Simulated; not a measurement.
**AlH4 (charge −1): molecular dynamics**

The run: molecular dynamics of AlH4, charge −1. Method and program: RKS r2SCAN-rvv10/def2-SVP.

The geometry comes from this level: r2SCAN-D4/def2-TZVPD. Figures and captions count atoms from 1; the log counts them from 0 in places.

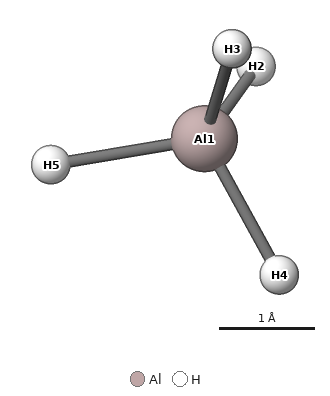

Figure 1. The input geometry (ball-and-stick view, seen at a tilt; atoms are numbered from 1 in the order of the input). Sticks mark near contacts. Bond lengths as drawn: Al–H 1.64 Å.

## Key numbers

| quantity | value |
| --- | --- |
| outcome | finished |
| mean temperature over the second half | 105 K |
| trajectory | 15 steps, 7.5 fs |
| ensemble | nvt_langevin |
| temperature in the input | 300 K |
| time step | 0.5 fs |
| potential energy (last step) | −6658.5661 eV |
| SCF solution under orbital rotations (last step) | stable |
| largest force (length of the vector) (last step) | 0.735 eV/Å |
| hardware | 4 threads of Arm Neoverse V1, 95 GiB of memory available, shared host |
| wall time | 9 s (CPU time 31 s) |
| peak memory | 0.23 GiB |

So short a trajectory is not equilibrated. The logged temperature at the start can lie below the typed one, since it is counted over all degrees of freedom. The temperature stays far from the 300 K of the thermostat over the second half: the run isn't equilibrated.

## Input
```yaml
crystal:
  periodic: [false, false, false]
  atoms:
    - {symbol: Al, position_ang: [-0.000719, -0.000606, -0.000143]}
    - {symbol: H, position_ang: [0.012606, -0.019872, 1.644462]}
    - {symbol: H, position_ang: [1.546114, 0.012504, -0.558945]}
    - {symbol: H, position_ang: [-0.782728, 1.347562, -0.525747]}
    - {symbol: H, position_ang: [-0.775273, -1.339589, -0.559636]}
basis:
  gaussian: {orbitals: def2-SVP}
total_charge: -1
hamiltonian: {xc: {name: r2SCAN}, dispersion: rvv10}
md: {timestep: 0.5 fs, n_steps: 15, ensemble: nvt_langevin, temperature: 300, initial_velocities: maxwell_boltzmann, friction: 0.01, seed: 760}
scf: {omitted_lower_state_checks: [starts]}
```

Launch command:
```bash
dft run in.yaml --threads 4 --pin off --events-out ev --progress --plain --max-ram 3916MiB
```

## The program's output
```
Functional definition: r2SCAN+rVV10
  name "r2SCAN+rVV10"
  cite "Furness, Kaplan, Ning, Perdew & Sun, J. Phys. Chem. Lett. 11, 8208 (2020) doi:10.1021/acs.jpclett.0c02405"
  cite "Furness, Kaplan, Ning, Perdew & Sun, J. Phys. Chem. Lett. 11, 9248 (2020) doi:10.1021/acs.jpclett.0c03077"
  cite "Vydrov & Van Voorhis, J. Chem. Phys. 133, 244103 (2010) doi:10.1063/1.3521275"
  cite "Sabatini, Gorni & de Gironcoli, Phys. Rev. B 87, 041108(R) (2013) doi:10.1103/PhysRevB.87.041108"
  cite "Ning et al., Phys. Rev. B 106, 075422 (2022) doi:10.1103/PhysRevB.106.075422"
  parent "r2scan"
  parameter k0 = 0.174
  parameter k1 = 0.065
  parameter a1 = 4.9479
  exchange = r2scan_x(k0 = k0, k1 = k1, a1 = a1)
  correlation = r2scan_c + rvv10(11.95, 0.0093)
these checks for a lower state are left out or cut short: starts
425 factors; their error is unknown
mean field evaluation 1: about -6658.2807 eV, gradient 9.9e0 eV
mean field evaluation 2: about -6658.5968 eV, gradient 4.2e0 eV
mean field evaluation 4: about -6658.6658 eV, gradient 1.7e-2 eV
mean field evaluation 8: about -6658.6475 eV, gradient 3.2e-4 eV
mean field -6658.64745077 eV, -244.7007804225 hartree, gradient 3.2e-5 eV, S^2 0.000000; 0 other end points of the search recorded, 0 dependent functions left out
the calculation of the forces begins
reference -6658.64746130 eV, -244.7007808094 hartree; 9, 9 occupied and 29, 29 virtual orbitals, 425 factors
md step     0: t =     0.00 fs  T =   240.0 K  F+E_penalty+E_count = -6658.64745077 eV  E_kin = 0.155112 eV  (16 SCF iters)
these checks for a lower state are left out or cut short: starts, cluster_reference, orbital_swaps, neighbouring_geometries, increment
425 factors; their error is unknown
mean field -6658.64488248 eV, -244.7006860396 hartree, gradient 5.4e-5 eV, S^2 0.000000; 0 other end points of the search recorded, 0 dependent functions left out
[... from here on the field's lines of each further geometry are left out, up to the last ...]
md step     1: t =     0.50 fs  T =   242.8 K  F+E_penalty+E_count = -6658.64488248 eV  E_kin = 0.156890 eV  (20 SCF iters)
md step     2: t =     1.00 fs  T =   238.6 K  F+E_penalty+E_count = -6658.63893928 eV  E_kin = 0.154204 eV  (19 SCF iters)
md step     3: t =     1.50 fs  T =   221.9 K  F+E_penalty+E_count = -6658.63012330 eV  E_kin = 0.143385 eV  (21 SCF iters)
md step     4: t =     2.00 fs  T =   206.5 K  F+E_penalty+E_count = -6658.61946064 eV  E_kin = 0.133485 eV  (21 SCF iters)
md step     5: t =     2.50 fs  T =   192.2 K  F+E_penalty+E_count = -6658.60754710 eV  E_kin = 0.124234 eV  (22 SCF iters)
md step     6: t =     3.00 fs  T =   162.1 K  F+E_penalty+E_count = -6658.59524102 eV  E_kin = 0.104777 eV  (22 SCF iters)
md step     7: t =     3.50 fs  T =   141.5 K  F+E_penalty+E_count = -6658.58404641 eV  E_kin = 0.091455 eV  (22 SCF iters)
md step     8: t =     4.00 fs  T =   125.5 K  F+E_penalty+E_count = -6658.57431237 eV  E_kin = 0.081090 eV  (19 SCF iters)
md step     9: t =     4.50 fs  T =   109.8 K  F+E_penalty+E_count = -6658.56684813 eV  E_kin = 0.070978 eV  (19 SCF iters)
md step    10: t =     5.00 fs  T =    93.8 K  F+E_penalty+E_count = -6658.56275412 eV  E_kin = 0.060625 eV  (18 SCF iters)
md step    11: t =     5.50 fs  T =    87.7 K  F+E_penalty+E_count = -6658.56139020 eV  E_kin = 0.056651 eV  (18 SCF iters)
md step    12: t =     6.00 fs  T =    82.9 K  F+E_penalty+E_count = -6658.56143255 eV  E_kin = 0.053560 eV  (18 SCF iters)
md step    13: t =     6.50 fs  T =   102.5 K  F+E_penalty+E_count = -6658.56245452 eV  E_kin = 0.066222 eV  (19 SCF iters)
md step    14: t =     7.00 fs  T =   113.4 K  F+E_penalty+E_count = -6658.56411633 eV  E_kin = 0.073276 eV  (24 SCF iters)
the calculation of the forces begins
reference -6658.56608511 eV, -244.6977902896 hartree; 9, 9 occupied and 29, 29 virtual orbitals, 425 factors
these checks for a lower state are left out or cut short: starts
425 factors; their error is unknown
mean field -6658.56607459 eV, -244.6977899030 hartree, gradient 8.9e-5 eV, S^2 0.000000; 0 other end points of the search recorded, 0 dependent functions left out
the calculation of the forces begins
reference -6658.56608511 eV, -244.6977902895 hartree; 9, 9 occupied and 29, 29 virtual orbitals, 425 factors
md step    15: t =     7.50 fs  T =   126.5 K  F+E_penalty+E_count = -6658.56607459 eV  E_kin = 0.081736 eV  (10 SCF iters)
```

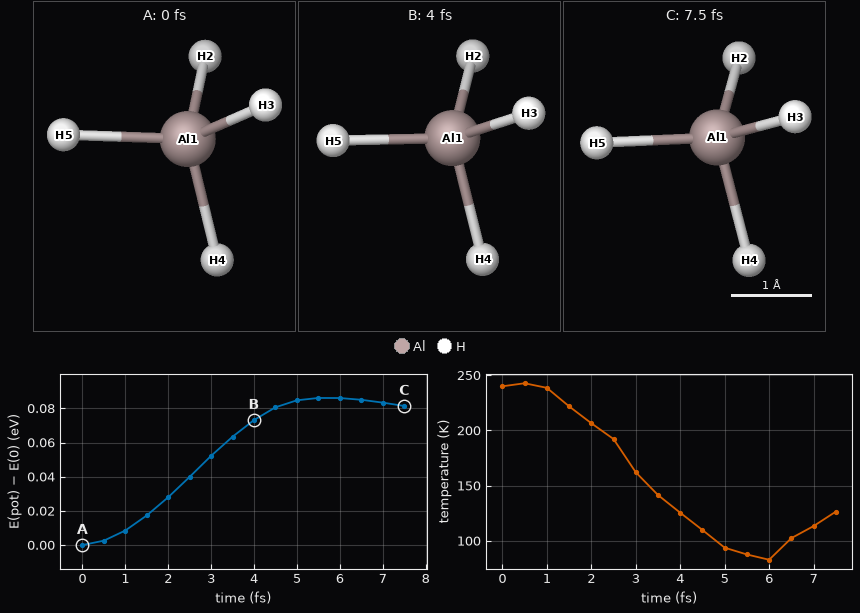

Figure 2. Frames of the molecular dynamics (ball-and-stick, seen at a tilt) above the curves, on which the letters mark them. The trajectory kept here has 16 frames over 7.5 fs. The temperature starts at 240 K, ranges from 83 to 243 K and averages 105 K over the second half. The potential energy ends 0.081 eV above its first value. After an unweighted best fit of the last frame on the first, the root-mean-square displacement is 0.08 Å.

```
Total energy: -6658.56608511 eV, -244.6977902895 hartree
Atom 0 at    -0.002419    -0.010506     0.007213 Å, force    -0.067049     0.730623    -0.035773 eV/Å
Atom 1 at    -0.023375     0.020433     1.694612 Å, force     0.046685    -0.189254    -0.422503 eV/Å
Atom 2 at     1.485210     0.042312    -0.659554 Å, force     0.318108    -0.179728     0.174485 eV/Å
Atom 3 at    -0.671066     1.398195    -0.554104 Å, force    -0.130679     0.010994     0.155117 eV/Å
Atom 4 at    -0.821773    -1.210090    -0.706576 Å, force    -0.167065    -0.372636     0.128674 eV/Å
Dipole moment:     0.008501    -0.102293     0.070541 e Å
Checks for a lower state left out: starts
```

## Trajectory as extended XYZ (Å, eV, eV/Å), 16 frames, from step=0 to step=15
```
5
Properties=species:S:1:pos:R:3:forces:R:3 step=0 time_fs=0.0 energy=-6658.64745 temperature=240.0
Al   -0.0007   -0.0006   -0.0001    0.0051   0.0043   0.0008
H     0.0126   -0.0199    1.6445   -0.0024  -0.0029   0.0494
H     1.5461    0.0125   -0.5589    0.0470  -0.0023  -0.0185
H    -0.7827    1.3476   -0.5257   -0.0267   0.0380  -0.0164
H    -0.7753   -1.3396   -0.5596   -0.0231  -0.0372  -0.0154
5
Properties=species:S:1:pos:R:3:forces:R:3 step=1 time_fs=0.5 energy=-6658.64488 temperature=242.8
Al   -0.0005   -0.0014    0.0003   -0.0404   0.1079   0.0753
H     0.0078   -0.0152    1.6507    0.0014  -0.0181  -0.0086
H     1.5340    0.0159   -0.5632    0.1577  -0.0133  -0.0312
H    -0.7750    1.3478   -0.5298   -0.0453   0.0609  -0.0084
H    -0.7740   -1.3234   -0.5708   -0.0734  -0.1375  -0.0270
5
Properties=species:S:1:pos:R:3:forces:R:3 step=2 time_fs=1.0 energy=-6658.63894 temperature=238.6
Al   -0.0004   -0.0022    0.0007   -0.0878   0.2037   0.1611
H     0.0035   -0.0108    1.6581    0.0041  -0.0333  -0.0776
H     1.5221    0.0195   -0.5671    0.2689  -0.0249  -0.0459
H    -0.7670    1.3481   -0.5337   -0.0650   0.0857  -0.0003
H    -0.7739   -1.3075   -0.5823   -0.1202  -0.2312  -0.0373
5
Properties=species:S:1:pos:R:3:forces:R:3 step=3 time_fs=1.5 energy=-6658.63012 temperature=221.9
Al   -0.0005   -0.0030    0.0011   -0.1273   0.2900   0.2487
H    -0.0005   -0.0065    1.6661    0.0066  -0.0485  -0.1516
H     1.5110    0.0231   -0.5714    0.3709  -0.0374  -0.0580
H    -0.7585    1.3482   -0.5377   -0.0867   0.1127   0.0072
H    -0.7744   -1.2926   -0.5937   -0.1635  -0.3169  -0.0463
5
Properties=species:S:1:pos:R:3:forces:R:3 step=4 time_fs=2.0 energy=-6658.61946 temperature=206.5
Al   -0.0008   -0.0039    0.0015   -0.1527   0.3680   0.3251
H    -0.0050   -0.0030    1.6740    0.0107  -0.0619  -0.2244
H     1.5015    0.0263   -0.5771    0.4531  -0.0499  -0.0622
H    -0.7498    1.3482   -0.5424   -0.1078   0.1382   0.0161
H    -0.7754   -1.2788   -0.6046   -0.2034  -0.3944  -0.0546
5
Properties=species:S:1:pos:R:3:forces:R:3 step=5 time_fs=2.5 energy=-6658.60755 temperature=192.2
Al   -0.0010   -0.0049    0.0020   -0.1665   0.4354   0.3896
H    -0.0098    0.0002    1.6816    0.0167  -0.0746  -0.2924
H     1.4933    0.0293   -0.5839    0.5187  -0.0631  -0.0599
H    -0.7407    1.3479   -0.5470   -0.1300   0.1651   0.0241
H    -0.7768   -1.2664   -0.6148   -0.2389  -0.4628  -0.0614
5
Properties=species:S:1:pos:R:3:forces:R:3 step=6 time_fs=3.0 energy=-6658.59524 temperature=162.1
Al   -0.0014   -0.0060    0.0024   -0.1747   0.5040   0.4419
H    -0.0141    0.0035    1.6889    0.0224  -0.0874  -0.3561
H     1.4861    0.0324   -0.5911    0.5695  -0.0764  -0.0540
H    -0.7321    1.3488   -0.5512   -0.1471   0.1808   0.0346
H    -0.7782   -1.2552   -0.6244   -0.2700  -0.5209  -0.0664
5
Properties=species:S:1:pos:R:3:forces:R:3 step=7 time_fs=3.5 energy=-6658.58405 temperature=141.5
Al   -0.0017   -0.0070    0.0029   -0.1690   0.5720   0.4758
H    -0.0171    0.0064    1.6958    0.0270  -0.1004  -0.4161
H     1.4811    0.0355   -0.5988    0.5928  -0.0894  -0.0406
H    -0.7246    1.3511   -0.5544   -0.1568   0.1835   0.0483
H    -0.7803   -1.2451   -0.6340   -0.2941  -0.5657  -0.0675
5
Properties=species:S:1:pos:R:3:forces:R:3 step=8 time_fs=4.0 energy=-6658.57431 temperature=125.5
Al   -0.0022   -0.0079    0.0033   -0.1481   0.6320   0.4933
H    -0.0194    0.0096    1.7018    0.0308  -0.1137  -0.4685
H     1.4782    0.0390   -0.6066    0.5922  -0.1039  -0.0210
H    -0.7169    1.3542   -0.5568   -0.1650   0.1828   0.0611
H    -0.7835   -1.2359   -0.6431   -0.3100  -0.5972  -0.0649
5
Properties=species:S:1:pos:R:3:forces:R:3 step=9 time_fs=4.5 energy=-6658.56685 temperature=109.8
Al   -0.0026   -0.0085    0.0035   -0.1243   0.6799   0.4874
H    -0.0214    0.0128    1.7058    0.0342  -0.1268  -0.5046
H     1.4765    0.0415   -0.6142    0.5789  -0.1187   0.0014
H    -0.7085    1.3586   -0.5586   -0.1717   0.1766   0.0729
H    -0.7875   -1.2283   -0.6517   -0.3171  -0.6111  -0.0571
5
Properties=species:S:1:pos:R:3:forces:R:3 step=10 time_fs=5.0 energy=-6658.56275 temperature=93.8
Al   -0.0030   -0.0089    0.0039   -0.1028   0.7124   0.4497
H    -0.0226    0.0154    1.7073    0.0369  -0.1385  -0.5201
H     1.4758    0.0431   -0.6221    0.5531  -0.1318   0.0265
H    -0.7006    1.3642   -0.5593   -0.1737   0.1618   0.0854
H    -0.7921   -1.2224   -0.6602   -0.3134  -0.6039  -0.0415
5
Properties=species:S:1:pos:R:3:forces:R:3 step=11 time_fs=5.5 energy=-6658.56139 temperature=87.7
Al   -0.0033   -0.0091    0.0043   -0.0892   0.7340   0.3882
H    -0.0230    0.0169    1.7072    0.0386  -0.1487  -0.5219
H     1.4759    0.0449   -0.6297    0.5193  -0.1442   0.0523
H    -0.6936    1.3710   -0.5592   -0.1707   0.1364   0.1000
H    -0.7971   -1.2183   -0.6685   -0.2980  -0.5775  -0.0186
5
Properties=species:S:1:pos:R:3:forces:R:3 step=12 time_fs=6.0 energy=-6658.56143 temperature=82.9
Al   -0.0034   -0.0094    0.0049   -0.0793   0.7471   0.3105
H    -0.0231    0.0181    1.7060    0.0407  -0.1584  -0.5141
H     1.4769    0.0460   -0.6374    0.4785  -0.1554   0.0798
H    -0.6875    1.3777   -0.5587   -0.1645   0.1075   0.1147
H    -0.8024   -1.2154   -0.6767   -0.2755  -0.5408   0.0092
5
Properties=species:S:1:pos:R:3:forces:R:3 step=13 time_fs=6.5 energy=-6658.56246 temperature=102.5
Al   -0.0031   -0.0098    0.0056   -0.0667   0.7531   0.2118
H    -0.0230    0.0194    1.7035    0.0428  -0.1686  -0.4951
H     1.4792    0.0460   -0.6452    0.4265  -0.1652   0.1116
H    -0.6817    1.3842   -0.5580   -0.1555   0.0765   0.1292
H    -0.8079   -1.2131   -0.6856   -0.2471  -0.4958   0.0425
5
Properties=species:S:1:pos:R:3:forces:R:3 step=14 time_fs=7.0 energy=-6658.56412 temperature=113.4
Al   -0.0028   -0.0102    0.0065   -0.0599   0.7495   0.0944
H    -0.0232    0.0203    1.6997    0.0446  -0.1793  -0.4641
H     1.4823    0.0449   -0.6525    0.3706  -0.1733   0.1444
H    -0.6762    1.3912   -0.5565   -0.1438   0.0433   0.1430
H    -0.8141   -1.2112   -0.6958   -0.2115  -0.4402   0.0823
5
Properties=species:S:1:pos:R:3:forces:R:3 step=15 time_fs=7.5 energy=-6658.56607 temperature=126.5
Al   -0.0024   -0.0105    0.0072   -0.0670   0.7306  -0.0358
H    -0.0234    0.0204    1.6946    0.0467  -0.1893  -0.4225
H     1.4852    0.0423   -0.6596    0.3181  -0.1797   0.1745
H    -0.6711    1.3982   -0.5541   -0.1307   0.0110   0.1551
H    -0.8218   -1.2101   -0.7066   -0.1671  -0.3726   0.1287
```
